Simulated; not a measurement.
System: CsAuF4, space group Immm, 12 atoms in the cell.

```
Cs Au F
1.0
    -2.74360    3.35049    6.23693
     2.74360   -3.35049    6.23693
     2.74360    3.35049   -6.23693
Cs Au F
2 2 8
Direct
  0.21677 0.71677 0.50000
  0.78323 0.28323 0.50000
  0.50000 0.50000 0.00000
  0.00000 0.00000 0.00000
  0.21234 0.50000 0.71234
  0.34509 0.34509 0.00000
  0.68912 0.88801 0.80112
  0.91311 0.11199 0.80112
  0.78766 0.50000 0.28766
  0.08689 0.88801 0.19888
  0.65491 0.65491 0.00000
  0.31088 0.11199 0.19888
```

Computed with an electronic-structure code: DFT, PBEsol, plane waves, PAW, no spin polarisation, 8×8×8 k mesh, Fermi-Dirac smearing of 0.03 eV.

What will the density of states look like?

There is a gap; over the k points computed it is 2.57 eV (indirect; the smallest direct gap is 2.70 eV). The upper group of valence states starts about 6.4 eV under the valence-band top (which lies at −1.3 eV on this axis), with a gap beneath it; it holds about 76 electrons a cell.

Spin-orbit coupling is left out, which matters for Au.

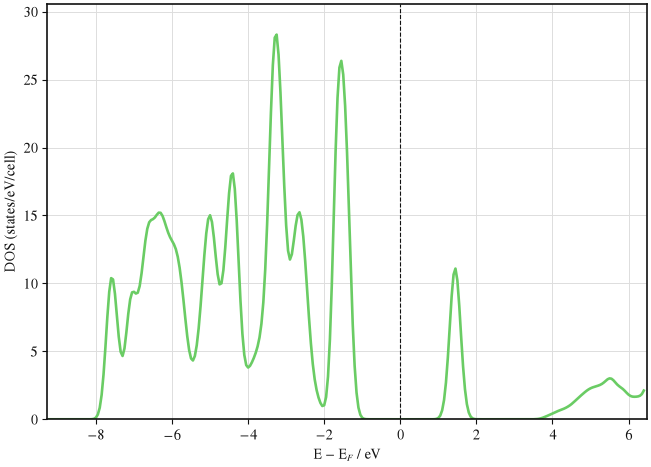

Density of states. Energies are counted from the Fermi level. The curve is built from the levels of the k mesh with Gaussians 0.3 eV wide, which also blur the band edges.

Timing: the PBEsol single point behind this (12 atoms in its input) needed 11 s of wall time on one NVIDIA H100 GPU, with 2 threads of AMD EPYC 7R13 (Zen 3). The host was shared with other jobs. The program was a development build.
